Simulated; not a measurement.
# Which axis? Three views of LaCuSb₂

LaCuSb₂ in the tetragonal space group P4/nmm, a = 4.313 Å and c = 10.062 Å. Cell and atoms were relaxed with LDA.

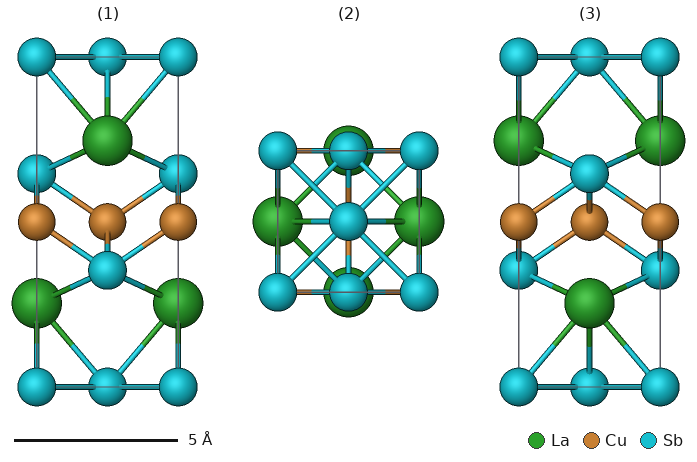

**Which panel looks down c?** Panel (2). Down c the outline of a tetragonal cell is a square, 4.31 Å on a side. The other two show rectangles of 4.31 by 10.06 Å.

Atoms that lie behind one another merge in such a view: the 23 balls drawn show at 15 places down a, 15 places down b and 9 places down c.

Cost of the run (cell relaxation, LDA, spin-orbit, LaCuSb2, 8 atoms, k-mesh 8×8×4, cutoff 420 eV): 16 min of wall time on 4 threads of Arm Neoverse V1, shared host.
